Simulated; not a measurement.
# CdF₂: density of states around the gap, and what it means for S

CdF₂ in the cubic space group Fm3̄m, a = 5.297 Å. Bands from the unnamed code (PBE and spin–orbit coupling, 16 × 16 × 16 k-points) were interpolated to a fine mesh. Transport follows from them with one relaxation time τ for all states and with bands that stay as they are when carriers are added. The cell was relaxed with LDA.

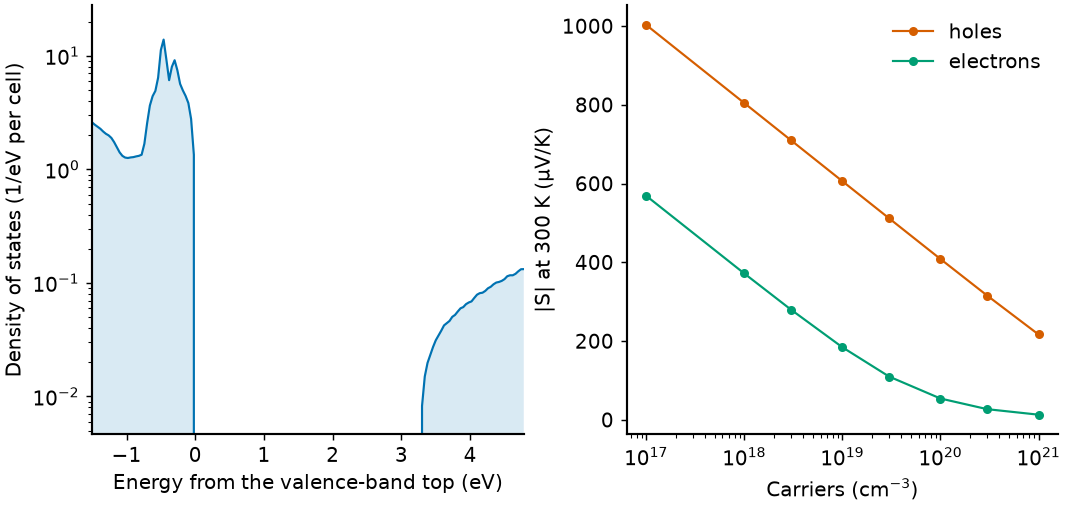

The computed gap is 3.28 eV; gaps from PBE are as a rule too small. Within 0.3 eV of the edges of the gap the cell has 1.4 states below and 0.0072 above, both spins counted. Where an edge holds more states, the same number of carriers leaves the Fermi level further out of the band, so |S| is larger for holes: 409 against 54 µV/K for electrons at 10²⁰ cm⁻³.

Measured cost of this study's runs, whether or not they are used above (unnamed code, PBE, spin-orbit, CdF2, 3 atoms, k-mesh 8×8×8, cutoff 420 eV), all on 2 threads of Arm Neoverse V2, shared host:

| run | dense mesh | wall time |
| --- | --- | --- |
| SCF | – | 4.6 s |
| SCF, dense-mesh levels and bands, from a saved state | 16×16×16 | 33 s |
| SCF and states at listed k-points, from a saved state | – | 32 s |
